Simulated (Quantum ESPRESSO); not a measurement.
**Monolayer H-MoSe2: surface electronic structure**

Wanted: the bands by layer, the work function or ionisation potential, and valence spectra of monolayer H-MoSe2.

From the literature, measured:
- Band energy, valence band maximum at K minus that at Gamma: 0.44 eV (micro-ARPES; exfoliated monolayer, graphene cap, graphite support; 110 K; Monolayer on graphite with graphene cap; analyzer energy resolution about 50 meV). “Determination of band offsets, hybridization, and exciton binding in 2D semiconductor heterostructures”, 2017, pmc:5298850.
- Spin–orbit splitting, valence band splitting at K: 180 meV (ARPES (earlier work); monolayer MoSe2; rounded literature value quoted for comparison). Quoted in “Electronic Structure, Surface Doping, and Optical Response in Epitaxial WSe2 Thin Films”, 2016, arxiv:1603.06308.
- Band energy, top valence band at Gamma relative to Fermi level: -1.91 eV (ARPES, 70 eV photons; MBE-grown monolayer, no potassium doping; 40 K; Relative to Fermi level, which depends on doping and substrate; only differences between band energies compare with an ideal-crystal calculation). “Direct observation of the transition from indirect to direct bandgap in atomically thin epitaxial MoSe2”, 2014, arxiv:1401.3386.

Method: DFT, PBEsol, plane waves, ultrasoft GBRV pseudopotentials, scalar-relativistic, in the first sound run; inputs show where later runs differ, in Quantum ESPRESSO 7.5.

**1. The structure**

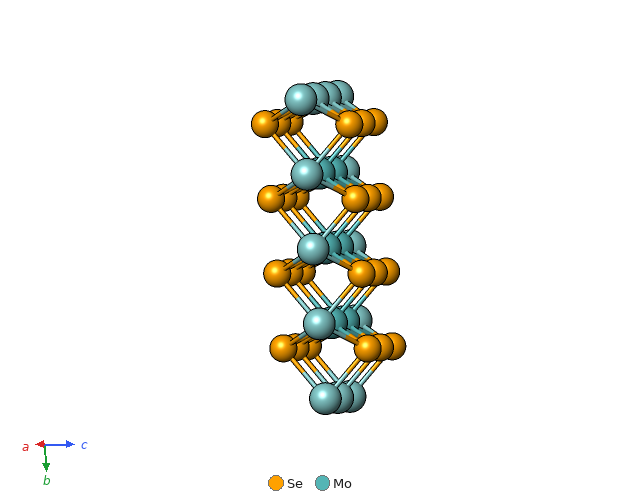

Start, viewed from the side, with the c axis across the page; selenium orange, molybdenum teal. 2×3×1 cells are drawn. Some periodic images of atoms are drawn too.

The cell holds 3 atoms: 2 Se and 1 Mo. Its edges and angles: a = 3.292 Å, b = 3.292 Å, c = 18.226 Å, α = 90.0°, β = 90.0°, γ = 120.0°. It derives from MoSe2. How the cell was made: sheets cut from a layered crystal; 1 sheet. Regions: L1, 1 atom (1 Se); L2, 1 atom (1 Mo); L3, 1 atom (1 Se). Vacuum lies along c.

Structure file:

```cif
data_structure
_symmetry_space_group_name_H-M 'P 1'
_symmetry_Int_Tables_number 1
_cell_length_a 3.2920
_cell_length_b 3.2920
_cell_length_c 18.2255
_cell_angle_alpha 90.000
_cell_angle_beta 90.000
_cell_angle_gamma 120.000
_cell_volume 171.05
loop_
_atom_site_label
_atom_site_type_symbol
_atom_site_fract_x
_atom_site_fract_y
_atom_site_fract_z
_atom_site_occupancy
Se1 Se 0.00000 0.00000 0.58849 1
Mo2 Mo 0.33333 0.66667 0.49982 1
Se3 Se 0.00000 0.00000 0.41151 1
```

**2. Relaxing the atoms**

Levels and vacuum steps follow bond lengths, so the atoms are relaxed first. A dispersion term is on.

relax.in

```
&control
  calculation = 'relax'
  prefix = 'pes'
  outdir = './tmp'
  pseudo_dir = './pp'
  tprnfor = .true.
  nstep = 45
  forc_conv_thr = 0.00117
/
&system
  ibrav = 0
  nat = 3
  ntyp = 2
  ecutwfc = 40.0
  ecutrho = 200.0
  occupations = 'smearing'
  nbnd = 21
  smearing = 'fd'
  degauss = 0.00147
  vdw_corr = 'dft-d3'
  dftd3_version = 4
/
&electrons
  conv_thr = 1.8e-08
  mixing_beta = 0.3
  electron_maxstep = 120
  mixing_mode = 'local-TF'
/
&ions
/
ATOMIC_SPECIES
Se 78.9710 se_pbesol_v1.uspp.F.UPF
Mo 95.9500 mo_pbesol_v1.uspp.F.UPF
CELL_PARAMETERS angstrom
 3.292001893 0.000000000 0.000000000
 -1.646000946 2.850957268 0.000000000
 0.000000000 0.000000000 18.225535999
ATOMIC_POSITIONS crystal
Se 0.000000000 0.000000000 0.588489469
Mo 0.333333333 0.666666667 0.499822666
Se 0.000000000 0.000000000 0.411510531
K_POINTS automatic
6 6 1 0 0 0
```

The run is started by

```sh
> OMP_NUM_THREADS=1 mpirun -n 4 pw.x -nk 4 -in relax.in > relax.out
```

Log:

```text
Program PWSCF v.7.5 starts

     This program is part of the open-source Quantum ESPRESSO suite
     for quantum simulation of materials; please cite
         "P. Giannozzi et al., J. Phys.:Condens. Matter 21 395502 (2009);
         "P. Giannozzi et al., J. Phys.:Condens. Matter 29 465901 (2017);
         "P. Giannozzi et al., J. Chem. Phys. 152 154105 (2020);
          URL
     in publications or presentations arising from this work. More details at

     Parallel version (MPI & OpenMP), running on       4 processor cores
     Number of MPI processes:                 4
     Threads/MPI process:                     1

     MPI processes distributed on     1 nodes
     35764 MiB available memory on the printing compute node when the environment starts

     Current dimensions of program PWSCF are:
     Max number of different atomic species (ntypx) = 10
     Max number of k-points (npk) =  40000
     Max angular momentum in pseudopotentials (lmaxx) =  4
     Message from routine setup:
     using ibrav=0 with symmetry is DISCOURAGED, use correct ibrav instead

     K-points division:     npool     =       4
     Subspace diagonalization in iterative solution of the eigenvalue problem:
     a serial algorithm will be used

     G-vector sticks info
     --------------------
     sticks:   dense  smooth     PW     G-vecs:    dense   smooth      PW
     Sum         535     433    127                54893    39535    6599

     Using Slab Decomposition

     bravais-lattice index     =            0
     lattice parameter (alat)  =       6.2210  a.u.
     unit-cell volume          =    1154.3239 (a.u.)^3
     number of atoms/cell      =            3
     number of atomic types    =            2
     number of electrons       =        26.00
     number of Kohn-Sham states=           21
     kinetic-energy cutoff     =      40.0000  Ry
     charge density cutoff     =     200.0000  Ry
     scf convergence threshold =      1.8E-08
     mixing beta               =       0.3000
     number of iterations used =            8  local-TF  mixing
     energy convergence thresh.=      1.0E-04
     force convergence thresh. =      1.2E-03
     Exchange-correlation= SLA  PW   PSX  PSC
                           (   1   4  10   8   0   0   0)
     nstep                     =           45

     celldm(1)=   6.220982  celldm(2)=   0.000000  celldm(3)=   0.000000
     celldm(4)=   0.000000  celldm(5)=   0.000000  celldm(6)=   0.000000

     crystal axes: (cart. coord. in units of alat)
               a(1) = (   1.000000   0.000000   0.000000 )
               a(2) = (  -0.500000   0.866025   0.000000 )
               a(3) = (   0.000000   0.000000   5.536308 )

     reciprocal axes: (cart. coord. in units 2 pi/alat)
               b(1) = (  1.000000  0.577350 -0.000000 )
               b(2) = (  0.000000  1.154701  0.000000 )
               b(3) = (  0.000000 -0.000000  0.180626 )

     PseudoPot. # 1 for Se read from file:
     ./pp/se_pbesol_v1.uspp.F.UPF
     Pseudo is Ultrasoft + core correction, Zval =  6.0
     Generated by new atomic code, or converted to UPF format
     Using radial grid of  877 points,  6 beta functions with:
                l(1) =   0
                l(2) =   0
                l(3) =   1
                l(4) =   1
                l(5) =   2
                l(6) =   2
     Q(r) pseudized with  8 coefficients,  rinner =    1.300   1.300   1.300
                                                       1.300   1.300

     PseudoPot. # 2 for Mo read from file:
     ./pp/mo_pbesol_v1.uspp.F.UPF
     Pseudo is Ultrasoft + core correction, Zval = 14.0
     Generated by new atomic code, or converted to UPF format
     Using radial grid of  889 points,  6 beta functions with:
                l(1) =   0
                l(2) =   0
                l(3) =   1
                l(4) =   1
                l(5) =   2
                l(6) =   2
     Q(r) pseudized with  6 coefficients,  rinner =    1.000   1.000   1.000
                                                       1.000   1.000

     atomic species   valence    mass     pseudopotential
     Se                6.00    78.97100     Se( 1.00)
     Mo               14.00    95.95000     Mo( 1.00)

      6 Sym. Ops. (no inversion) found

   Cartesian axes

     site n.     atom                  positions (alat units)
         1        Se     tau(   1) = (   0.0000000   0.0000000   3.2580589  )
         2        Mo     tau(   2) = (  -0.0000000   0.5773503   2.7671722  )
         3        Se     tau(   3) = (   0.0000000   0.0000000   2.2782490  )

     --------------------------------------------
     DFT-D3 Dispersion Correction (3-body terms):
     --------------------------------------------
       Reference C6 values for interpolation:

         atom   Coordination number   C6
         Se         0.000           427.35
         Se         0.990           427.57
         Se         1.981           421.05
         Mo         0.000          1691.79
         Mo         1.942          1004.01
         Mo        11.056           674.22

       Values used:

         atom   Coordination number  R0_AB[au]  C6      C8
         Se         4.123            3.332    421.05  29958.36
         Mo         9.151            3.547    674.22  77634.20
         Se         4.125            3.332    421.05  29958.36

         Molecular C6 ( Ry / a.u.^6 ) =      4486.39

     number of k points=     7  Fermi-Dirac smearing, width (Ry)=  0.0015
                       cart. coord. in units 2pi/alat
        k(    1) = (   0.0000000   0.0000000   0.0000000), wk =   0.0555556
        k(    2) = (   0.0000000   0.1924501   0.0000000), wk =   0.3333333
        k(    3) = (   0.0000000   0.3849002   0.0000000), wk =   0.3333333
        k(    4) = (   0.0000000  -0.5773503   0.0000000), wk =   0.1666667
        k(    5) = (   0.1666667   0.2886751   0.0000000), wk =   0.3333333
        k(    6) = (   0.1666667   0.4811252   0.0000000), wk =   0.6666667
        k(    7) = (   0.3333333   0.5773503   0.0000000), wk =   0.1111111

     Dense  grid:    54893 G-vectors     FFT dimensions: (  30,  30, 160)

     Smooth grid:    39535 G-vectors     FFT dimensions: (  25,  25, 144)

     Estimated max dynamical RAM per process >      85.56 MB

     Estimated total dynamical RAM >     302.02 MB

     Initial potential from superposition of free atoms

     starting charge      25.9989, renormalised to      26.0000

     negative rho (up, down):  2.393E-03 0.000E+00
     Starting wfcs are   21 randomized atomic wfcs

     total cpu time spent up to now is        0.6 secs

[...]
DFT-D3 Dispersion         =      -0.06086437 Ry

     convergence has been achieved in  10 iterations

[...]
Forces acting on atoms (cartesian axes, Ry/au):

     atom    1 type  1   force =     0.00000000    0.00000000    0.00495779
     atom    2 type  2   force =     0.00000000   -0.00000000   -0.00023259
     atom    3 type  1   force =     0.00000000    0.00000000   -0.00472520

     Total force =     0.006853     Total SCF correction =     0.000046
     Energy error            =      6.4E-04 Ry
     Gradient error          =      5.0E-03 Ry/Bohr

     number of scf cycles    =   3
     number of bfgs steps    =   2

     energy             old  =    -226.1624777430 Ry
     energy             new  =    -226.1631195596 Ry

     CASE: energy            _new < energy            _old

     new trust radius        =       0.0132370257 bohr
     new conv_thr            =       0.0000000008 Ry

ATOMIC_POSITIONS (crystal)
Se               0.0000000000        0.0000000000        0.5904628870
Mo               0.3333333330        0.6666666670        0.4999428010
Se               0.0000000000        0.0000000000        0.4094169781

     XML data file
     NEW-OLD atomic charge density approx. for the potential

[...]
per-process dynamical memory:    50.9 Mb

     Self-consistent Calculation

[...]
Threshold (ethr) on eigenvalues was too large:
     Diagonalizing with lowered threshold

[...]
total energy              =    -226.16318382 Ry
[...]
iteration #  3     ecut=    40.00 Ry     beta= 0.30
     Davidson diagonalization with overlap
     ethr =  2.74E-08,  avg # of iterations =  3.4

[...]
total cpu time spent up to now is       21.6 secs

     total energy              =    -226.16318468 Ry
     estimated scf accuracy    <       0.00000072 Ry

     iteration #  4     ecut=    40.00 Ry     beta= 0.30
     Davidson diagonalization with overlap
     ethr =  2.79E-09,  avg # of iterations =  2.4

     negative rho (up, down):  2.454E-03 0.000E+00

     total cpu time spent up to now is       22.2 secs

     total energy              =    -226.16318486 Ry
     estimated scf accuracy    <       0.00000007 Ry

     iteration #  5     ecut=    40.00 Ry     beta= 0.30
     Davidson diagonalization with overlap
     ethr =  2.60E-10,  avg # of iterations =  3.1

     negative rho (up, down):  2.451E-03 0.000E+00

     total cpu time spent up to now is       22.8 secs

     total energy              =    -226.16318488 Ry
     estimated scf accuracy    <       0.00000003 Ry

     iteration #  6     ecut=    40.00 Ry     beta= 0.30
     Davidson diagonalization with overlap
     ethr =  1.28E-10,  avg # of iterations =  2.0

     negative rho (up, down):  2.452E-03 0.000E+00

     total cpu time spent up to now is       23.3 secs

     total energy              =    -226.16318488 Ry
     estimated scf accuracy    <       0.00000001 Ry

     iteration #  7     ecut=    40.00 Ry     beta= 0.30
     Davidson diagonalization with overlap
     ethr =  4.68E-11,  avg # of iterations =  1.4

     negative rho (up, down):  2.463E-03 0.000E+00

     total cpu time spent up to now is       23.9 secs

     total energy              =    -226.16318487 Ry
     estimated scf accuracy    <       0.00000001 Ry

     iteration #  8     ecut=    40.00 Ry     beta= 0.30
     Davidson diagonalization with overlap
     ethr =  4.40E-11,  avg # of iterations =  2.0

     negative rho (up, down):  2.465E-03 0.000E+00

     total cpu time spent up to now is       24.5 secs

     total energy              =    -226.16318487 Ry
     estimated scf accuracy    <          2.1E-09 Ry

     iteration #  9     ecut=    40.00 Ry     beta= 0.30
     Davidson diagonalization with overlap
     ethr =  7.96E-12,  avg # of iterations =  4.1

     negative rho (up, down):  2.476E-03 0.000E+00

     total cpu time spent up to now is       25.1 secs

     total energy              =    -226.16318487 Ry
     estimated scf accuracy    <          1.3E-09 Ry

     iteration # 10     ecut=    40.00 Ry     beta= 0.30
     Davidson diagonalization with overlap
     ethr =  5.07E-12,  avg # of iterations =  1.4

     negative rho (up, down):  2.480E-03 0.000E+00

     total cpu time spent up to now is       25.4 secs

     End of self-consistent calculation

          k = 0.0000 0.0000 0.0000 (  4941 PWs)   bands (ev):

[...]
3.3103   4.5170   4.9988   5.4025   6.3305

          k = 0.0000 0.1925 0.0000 (  4917 PWs)   bands (ev):

[...]
3.5187   5.0820   5.5187   6.1252   7.6322

          k = 0.0000 0.3849 0.0000 (  4949 PWs)   bands (ev):

[...]
4.0995   6.4243   6.8687   7.2199   7.4306

          k = 0.0000-0.5774 0.0000 (  4932 PWs)   bands (ev):

   -60.6081 -34.8999 -34.7657 -34.6937 -12.4047 -12.2113  -5.6758  -4.7429
    -3.8018  -2.7434  -1.7776  -0.6303  -0.5731   2.0327   2.4637   3.7006
     4.2634   5.5646   7.4710   7.6046   8.2767

          k = 0.1667 0.2887 0.0000 (  4932 PWs)   bands (ev):

   -60.6173 -34.7882 -34.7874 -34.6834 -13.2139 -12.6149  -4.5882  -3.6984
    -3.3954  -2.8796  -1.6795  -0.8810  -0.6534   1.7685   2.3536   2.4432
     4.0813   6.0617   6.4907   7.0621   8.4659

          k = 0.1667 0.4811 0.0000 (  4936 PWs)   bands (ev):

   -60.6081 -34.8664 -34.7657 -34.7282 -12.4304 -12.2062  -5.1615  -4.6535
    -3.6298  -2.9911  -2.2176  -1.6049  -0.3279   2.0312   2.5172   3.0939
     4.2100   6.4606   7.9195   8.0241   8.6248

          k = 0.3333 0.5774 0.0000 (  4926 PWs)   bands (ev):

   -60.6050 -34.8350 -34.8011 -34.7585 -12.1441 -12.0419  -5.0618  -4.5128
    -3.9756  -3.3433  -2.8821  -2.0079   0.0806   1.5780   2.7331   3.2779
     4.6101   6.6877   6.9557   9.0687   9.8726

     the Fermi energy is     0.6555 ev

!    total energy              =    -226.16318487 Ry
     estimated scf accuracy    <          1.8E-10 Ry
     smearing contrib. (-TS)   =      -0.00000000 Ry
     internal energy E=F+TS    =    -226.16318487 Ry

     The total energy is F=E-TS. E is the sum of the following terms:
     one-electron contribution =    -888.10379310 Ry
     hartree contribution      =     445.65661090 Ry
     xc contribution           =     -78.12036440 Ry
     ewald contribution        =     294.46515491 Ry
     DFT-D3 Dispersion         =      -0.06079318 Ry

     convergence has been achieved in  10 iterations

     negative rho (up, down):  2.480E-03 0.000E+00

     Forces acting on atoms (cartesian axes, Ry/au):

     atom    1 type  1   force =     0.00000000   -0.00000000    0.00017036
     atom    2 type  2   force =     0.00000000    0.00000000   -0.00005470
     atom    3 type  1   force =     0.00000000    0.00000000   -0.00011566

     Total force =     0.000213     Total SCF correction =     0.000016
     Energy error            =      6.5E-05 Ry
     Gradient error          =      1.7E-04 Ry/Bohr

     bfgs converged in   4 scf cycles and   3 bfgs steps
     (criteria: energy <  1.0E-04 Ry, force <  1.2E-03 Ry/Bohr)

     End of BFGS Geometry Optimization

     Final energy             =    -226.1631848669 Ry

     File ./tmp/pes.bfgs deleted, as requested
Begin final coordinates

ATOMIC_POSITIONS (crystal)
Se               0.0000000000        0.0000000000        0.5904628870
Mo               0.3333333330        0.6666666670        0.4999428010
Se               0.0000000000        0.0000000000        0.4094169781
End final coordinates

     XML data file, charge density, pseudopotentials, collected wavefunctions

     Called by init_run:

     Called by electrons:

     Called by c_bands:

     Called by *egterg:

     Called by h_psi:
                                        0.00s GPU  (     338 calls)

     General routines

     Parallel routines

=------------------------------------------------------------------------------=
   JOB DONE.
=------------------------------------------------------------------------------=
```

Wall time 26 s (4 MPI ranks of Arm Neoverse V2, shared host); 1.7 min of CPU time.

The steps of the relaxation:

```tsv
step	energy less that of the first step (eV)	largest force (eV/Å)
1	0.0000	0.7232
2	-0.0153	0.4182
3	-0.0240	0.1275
4	-0.0249	0.0044
```

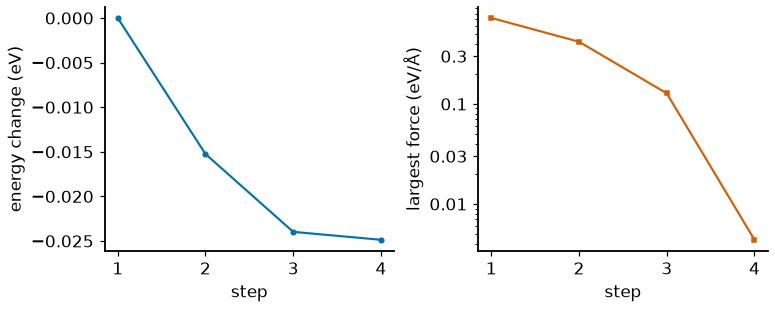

Energy and largest force along the relaxation.

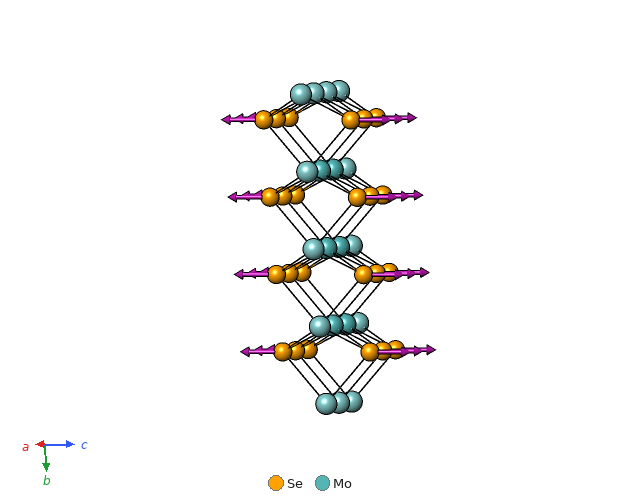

Displacements in the relaxation, exaggerated; the longest in the cell stands for 0.04 Å. 2×3×1 cells are drawn. Some periodic images of atoms are drawn too.

The atoms that moved most (Å):

```tsv
atom	dx	dy	dz	length
Se3	0.000	0.000	-0.038	0.038
Se1	0.000	0.000	0.036	0.036
```

Final coordinates:

```cif
data_structure
_symmetry_space_group_name_H-M 'P 1'
_symmetry_Int_Tables_number 1
_cell_length_a 3.2920
_cell_length_b 3.2920
_cell_length_c 18.2255
_cell_angle_alpha 90.000
_cell_angle_beta 90.000
_cell_angle_gamma 120.000
_cell_volume 171.05
loop_
_atom_site_label
_atom_site_type_symbol
_atom_site_fract_x
_atom_site_fract_y
_atom_site_fract_z
_atom_site_occupancy
Se1 Se 0.00000 0.00000 0.59046 1
Mo2 Mo 0.33333 0.66667 0.49994 1
Se3 Se 0.00000 0.00000 0.40942 1
```

A gap read on the k-mesh alone can miss the band edges.

This step gave:

```yaml
free_energy: -3077.1069 eV
fermi_energy: 0.6555 eV
gap_on_the_k_mesh: 1.497 eV
```

The relaxation ends 8.3 meV an atom lower, with a largest force of 0.0044 eV/Å.

(Continued in part 2 of 5.)

[Logs are printed without paths, hosts, clocks, repeated set-up lines and the standing remarks that a program may print on its own settings, such as how far it seeks lower states.]

[Hosts, paths, dates, database ids (printed as entryN), source tags and the programs' standing remarks are cut or masked in the printed files.]

[Maps of the electrostatic potential energy from the unnamed code leave out the sawtooth potential of an applied field or a dipole correction, so their vacuum need not be flat; work functions include it.]
